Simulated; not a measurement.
# Magnetic order in a calculation of GdPt₂Si₂

GdPt₂Si₂, tetragonal, space group I4/mmm (No. 139). Collinear spins, LDA+U. Red arrows stand for moments up, blue ones for moments down; the arrows' direction in space is only a way to draw them. Other atoms are drawn small. Thin lines mark a cell that repeats in the calculation.

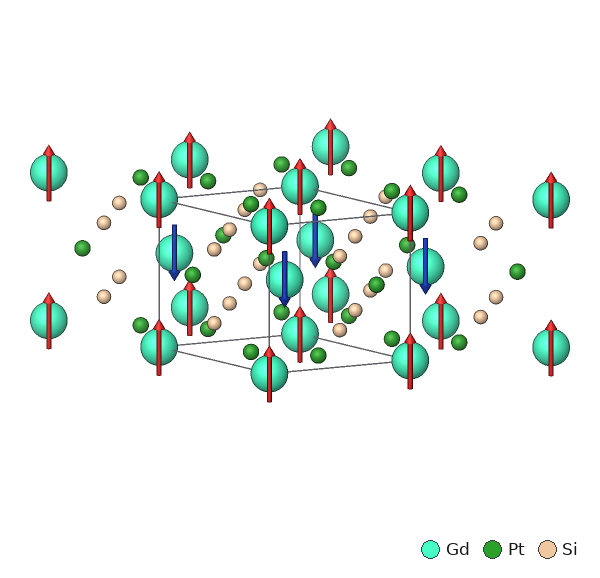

The Gd atoms carry 7.10 μB each, as the program attributes them to the atoms. Counted once each, as many moments point up as down, so the order is antiferromagnetic; the picture shows some atoms more than once. Seen from any one Gd atom, all four Gd at 4.25 Å are antiparallel; of the 8 Gd at 5.86 Å, 4 are parallel and 4 antiparallel; all four Gd at 6.01 Å are parallel. One run doesn't tell whether another order has a lower energy.

Measured cost: 1.7 min on 4 threads of Arm Neoverse V1, shared host (SCF, LDA+U, spin-polarised, GdSi2Pt2, 10 atoms, k-mesh 12×12×6, cutoff 420 eV).
